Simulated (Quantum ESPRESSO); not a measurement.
# Atoms in CaO

Lime (CaO) (space group Fm3̄m, No. 225), with a = 4.767 Å. The picture shows the structure after relaxing cell and atoms with PBEsol in Quantum ESPRESSO.

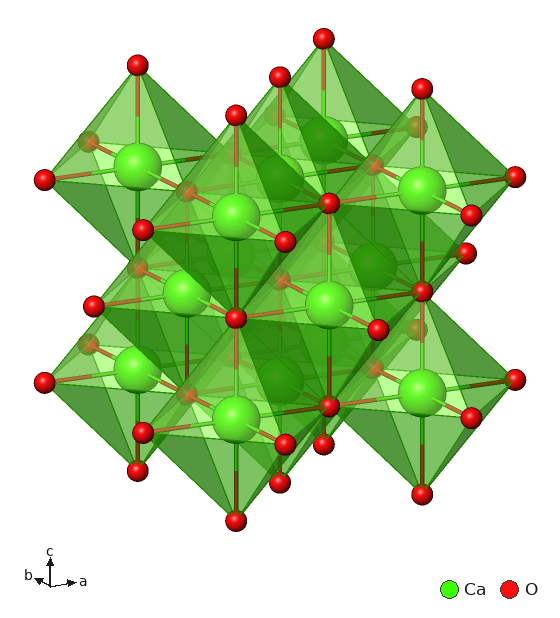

The Ca atoms sit inside the shaded polyhedra. Thin lines mark the conventional cell. Atoms beyond the cell are drawn where they complete the neighbours of those inside.

Each Ca has six O neighbours, 2.38 Å away, at the corners of a regular octahedron. The CaO₆ octahedra share edges and corners with one another. Each O is bound to six Ca. The bonds link all atoms into one three-dimensional net.

With 4 formula units in a cell of 108.3 Å³ the density is 3.44 g/cm³.

Measured cost: 7.8 s on 4 MPI ranks of Arm Neoverse V1, shared host (Quantum ESPRESSO's pw.x, cell relaxation, PBEsol, CaO, 2 atoms, k-mesh 6×6×6, cutoff 612.3 eV).

[This study's Quantum ESPRESSO runs used version 7.5.]
